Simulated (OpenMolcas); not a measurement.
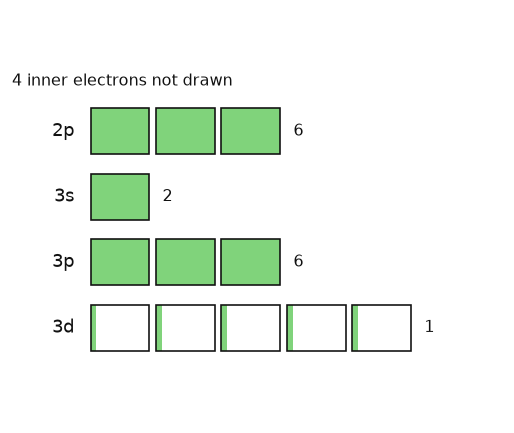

**Figure 1.** The outer shells of the leading configuration of the lowest level: a box for each of the 2l + 1 orbitals, shaded by the share of the shell that is filled, with the electron count at the right.

Run report: V⁴⁺, multiconfigurational calculation

V⁴⁺, among 6 point charges of −1 e at 1.54 Å, octahedron (Oh), whose field is part of the energies. Computed at this level: state-averaged CASSCF, active space 1 electron in the shell 3d, basis ANO-RCC-VDZP, DKH2 scalar Hamiltonian, spin-orbit coupling by RASSI with atomic mean-field integrals (OpenMolcas).

## The input
```
&GATEWAY
Coord
1

V 0.0 0.0 0.0
Basis=ANO-RCC-VDZP
Group=XYZ
NoMove
AngMom=0.0 0.0 0.0
AMFI
XField
3 Angstrom 0
1.540000 0.000000 0.000000 -1.000000
0.000000 1.540000 0.000000 -1.000000
0.000000 0.000000 1.540000 -1.000000
&SEWARD
&RASSCF
FileOrb=start.orb
Symmetry=1
Spin=2
nActEl=1 0 0
Inactive=3 6
Ras2=5 0
CIRoot=5 5 1
SDav=5
CIMx=300
Iter=120 100
PrWF=0.3
OrbListing=Nothing
MaxOrb=0
>>> COPY $Project.JobIph JOB001
&RASSI
NrOfJobIphs=1 5
1 2 3 4 5
IphNames
JOB001
EJob
SpinOrbit
DIPRint=1.0
SOCoupling=1000.0
Subsets=2
Property=9
'ANGMOM' 1 'ANGMOM' 2 'ANGMOM' 3 'MLTPL  1' 1 'MLTPL  1' 2 'MLTPL  1' 3
'AMFI' 1 'AMFI' 2 'AMFI' 3
SOProperty=3
'ANGMOM' 1 'ANGMOM' 2 'ANGMOM' 3
```

The file start.orb holds starting orbitals from an earlier step. A driver script formed the levels outside the program, from RASSI's spin-orbit matrix and the active-space energies, averaged over the components of each term or state.

Hardware: 1 thread of Arm Neoverse V2, 24 GiB of memory available, shared host.

Command:
```bash
OMP_NUM_THREADS=1 MOLCAS_MEM=1689 MOLCAS_PROJECT=a pymolcas a.inp > a.log  # once for each step of the input, in one work folder
```

## The program's output (extracts)
```
--- SEWARD ---
Basis set label: V.ANO-RCC...5S4P2D1F.

      Electronic valence basis set:
      ------------------
      Associated Effective Charge  23.000000 au
      Associated Actual Charge     23.000000 au
      Nuclear Model: Point charge

      Shell  nPrim  nBasis  Cartesian Spherical Contaminant
         s      21       5        X
         p      15       4        X
         d      10       2                 X
         f       6       1                 X
                  Relativistic Douglas-Kroll-Hess integrals:
                    - DKH order of Hamiltonian: 2
                    - DKH order of Properties : 0
                  Atomic mean-field integrals
--- RASSCF ---
Wave function specifications:
      -----------------------------

      Number of closed shell electrons          18
      Number of electrons in active shells       1
      Max number of holes in RAS1 space          0
      Max nr of electrons in RAS3 space          0
      Number of inactive orbitals                9
      Number of active orbitals                  5
      Number of secondary orbitals              20
      Spin quantum number                      0.5
      State symmetry                             1
Orbital specifications:
      -----------------------

      Symmetry species                           1   2
                                                ag  au
      Frozen orbitals                            0   0
      Inactive orbitals                          3   6
      Active orbitals                            5   0
      RAS1 orbitals                              0   0
      RAS2 orbitals                              5   0
      RAS3 orbitals                              0   0
      Secondary orbitals                         7  13
      Deleted orbitals                           0   0
      Number of basis functions                 15  19
      Number of CSFs                             5
      Number of root(s) required                 5
      Iter CI   SX   CI       RASSCF       Energy    max ROT     max BLB   max BLB  Level Ln srch  Step   QN
          iter iter root      energy       change     param      element    value   shift minimum  type update
 Nr of preliminary CI iterations:   1
        1   1    6    0  -952.67972625    0.00E+00  -3.03E-01*   6  12 2 -5.31E-01*  0.27   0.00    SX    NO
        2   1    5    0  -952.93400330   -2.54E-01*  2.42E-02    1  10 2 -4.94E-02*  0.41   0.00    SX    NO
        3   1    4    0  -952.93589882   -1.90E-03*  3.61E-03    4  10 2  6.19E-03*  0.41   0.00    SX    NO
        4   1    4    0  -952.93594816   -4.93E-05*  3.97E-04    4  10 2  1.21E-03*  0.41   0.00    SX    NO
        5   1    4    0  -952.93594983   -1.67E-06* -7.79E-05    6   9 2  2.53E-04*  0.41   1.24    QN   YES
        6   1    3    0  -952.93594990   -6.87E-08*  5.76E-06    6   9 2  9.04E-06   0.41   1.01    QN   YES
        7   1    2    0  -952.93594990   -1.09E-10  -1.17E-06    6  12 2 -1.48E-06   0.41   1.19    QN   YES
      Convergence after  7 iterations
        8   1    2    0  -952.93594990   -2.05E-12  -1.17E-06    6  16 2 -7.94E-08   0.41   1.19    QN   YES
      Natural orbitals and occupation numbers for root  1
      sym 1:   0.000000   0.000000   0.000000   1.000000   0.000000
      Natural orbitals and occupation numbers for root  2
      sym 1:   1.000000   0.000000  -0.000000  -0.000000   0.000000
      Natural orbitals and occupation numbers for root  3
      sym 1:   1.000000  -0.000000  -0.000000  -0.000000   0.000000
::    RASSCF root number  1 Total energy:   -952.94880941
::    RASSCF root number  2 Total energy:   -952.94880941
::    RASSCF root number  3 Total energy:   -952.94880941
::    RASSCF root number  4 Total energy:   -952.91666062
::    RASSCF root number  5 Total energy:   -952.91666062
--- RASSI ---
SPIN-FREE ENERGIES:
  (Shifted by EMIN (a.u.) =       -952.9488094147)

 SF State       Relative EMIN(au)   Rel lowest level(eV)    D:o, cm**(-1)      L_eff

     1             0.0000000000        0.0000000000              0.0000         2.0
     2             0.0000000000        0.0000000000              0.0000         2.0
     3             0.0000000000        0.0000000000              0.0000         2.0
     4             0.0321487905        0.8748131556           7055.8439         2.0
     5             0.0321487905        0.8748131556           7055.8439         2.0
     Dipole printing threshold changed to   1.00000000E+00
Eigenvalues of complex Hamiltonian:
   -----------------------------------
  (Shifted by EMIN (a.u.) =       -952.9488094147)

 SO State       Relative EMIN(au)   Rel lowest level(eV)    D:o, cm**(-1)     J-value

     1            -0.0005851797        0.0000000000              0.0000         1.0
     2            -0.0005851797        0.0000000000              0.0000         1.0
     3            -0.0005851797        0.0000000000              0.0000         1.9
     4            -0.0005851797        0.0000000000              0.0000         1.9
     5             0.0010624399        0.0448340138            361.6107         2.0
     6             0.0010624399        0.0448340138            361.6107         2.0
     7             0.0322027503        0.8922050267           7196.1188         1.2
     8             0.0322027503        0.8922050267           7196.1188         1.2
     9             0.0322027503        0.8922050267           7196.1188         2.1
    10             0.0322027503        0.8922050267           7196.1188         2.1
Weights of the five most important spin-orbit-free states for each spin-orbit state.

 SO State  Total energy (au)           Spin-free states, spin, and weights
 -------------------------------------------------------------------------------------------------------
    1        -0.000585       3 0.5  0.6656    1 0.5  0.1664    2 0.5  0.1664    5 0.5  0.0016    4 0.5  0.0000
    2        -0.000585       3 0.5  0.6656    1 0.5  0.1664    2 0.5  0.1664    5 0.5  0.0016    4 0.5  0.0000
    3        -0.000585       2 0.5  0.4992    1 0.5  0.4992    4 0.5  0.0016    3 0.5  0.0000    5 0.5  0.0000
    4        -0.000585       2 0.5  0.4992    1 0.5  0.4992    4 0.5  0.0016    3 0.5  0.0000    5 0.5  0.0000
    5         0.001062       2 0.5  0.3333    3 0.5  0.3333    1 0.5  0.3333    5 0.5  0.0000    4 0.5  0.0000
    6         0.001062       2 0.5  0.3333    3 0.5  0.3333    1 0.5  0.3333    5 0.5  0.0000    4 0.5  0.0000
    7         0.032203       5 0.5  0.9984    3 0.5  0.0011    1 0.5  0.0003    2 0.5  0.0003    4 0.5  0.0000
    8         0.032203       5 0.5  0.9984    3 0.5  0.0011    1 0.5  0.0003    2 0.5  0.0003    4 0.5  0.0000
    9         0.032203       4 0.5  0.9984    2 0.5  0.0008    1 0.5  0.0008    3 0.5  0.0000    5 0.5  0.0000
   10         0.032203       4 0.5  0.9984    2 0.5  0.0008    1 0.5  0.0008    3 0.5  0.0000    5 0.5  0.0000
 -------------------------------------------------------------------------------------------------------
```

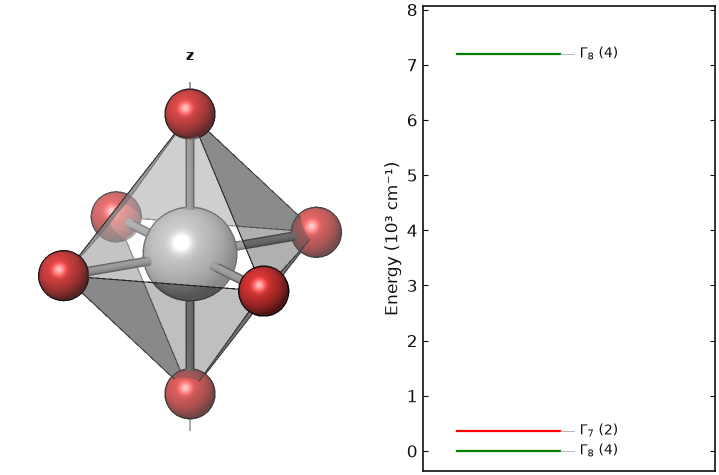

**Figure 2.** V⁴⁺ (3d) among 6 point charges of −1 e at 1.54 Å, arranged as: octahedron (Oh), with its levels. Labels give the representation in O, Td, D4 or D3 as the site allows (double group for half-integer spin) where it could be assigned and, in brackets, the degeneracy; spin-free states, where drawn, share the zero of the spin-orbit levels. The ground level is Γ₈, 4-fold degenerate, 100 % from states of spin multiplicity 2. The next level lies at 362 cm⁻¹ (Γ₇).

## Results in brief

| quantity | value |
| --- | --- |
| outcome | converged |
| energy of the lowest spin-free term | −952.94881 hartree |
| energy of the lowest spin-orbit level | −952.94939 hartree |
| largest spread among components of a term | 0.0 cm⁻¹ |
| wall time | 1.3 s |

## Remarks

Limits: point charges lack covalency, field too small at true ligand charges.
